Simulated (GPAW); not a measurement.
# MgS: the dielectric function

Niningerite (MgS), cubic, space group Fm3̄m (No. 225), with a = 5.203 Å. The run used LDA in GPAW, in the random-phase approximation with local fields, on a mesh of 16 × 16 × 16 k-points, with Lorentzian lines of 0.20 eV full width, widened afterwards by a Gaussian of 0.39 eV to dampen the ripples of the k-mesh.

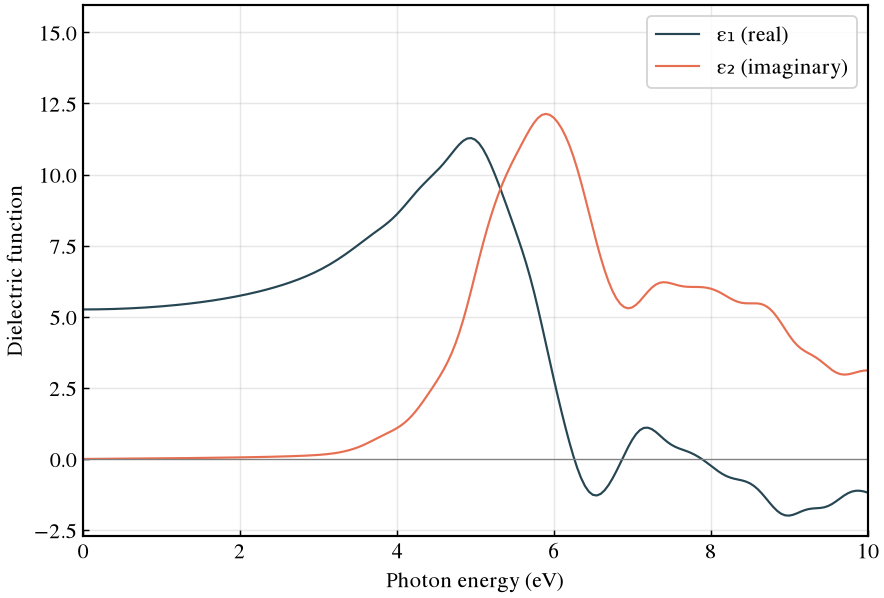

With the ions held still, the dielectric constant at zero frequency is 5.26; its root, 2.29, is the refractive index between the lattice vibrations and the gap. ε₂ is largest at 5.9 eV, where it reaches 12.1, with a further clear peak at 7.4 eV. ε₁ first turns negative at 6.3 eV. The smallest vertical gap on the mesh is 3.48 eV.

Weak waves in the curves can still stem from the k-mesh. Excitons are missing, so measured absorption is stronger near its onset. The smallest gap of all, 2.57 eV on the mesh, is indirect; the weak absorption that sets in there needs phonons and is missing here. LDA as a rule gives too small gaps, so direct absorption probably starts at a higher energy in the real crystal.

Unless a measurement is named, the values are calculated.

Measured cost of this study's runs, whether or not they are used above (GPAW, LDA, MgS, 2 atoms, cutoff 250 eV), all on 1 thread of Arm Neoverse V1, shared host:

| run | k-mesh | local-field cutoff | wall time |
| --- | --- | --- | --- |
| SCF | 7×7×7 | – | 2.9 s |
| states at fixed density | 16×16×16 | – | 32 s |
| dielectric function | 16×16×16 | 60 eV | 7.2 s |

Each time is that of one step. Some steps read the files of earlier runs, which need not all be listed here.
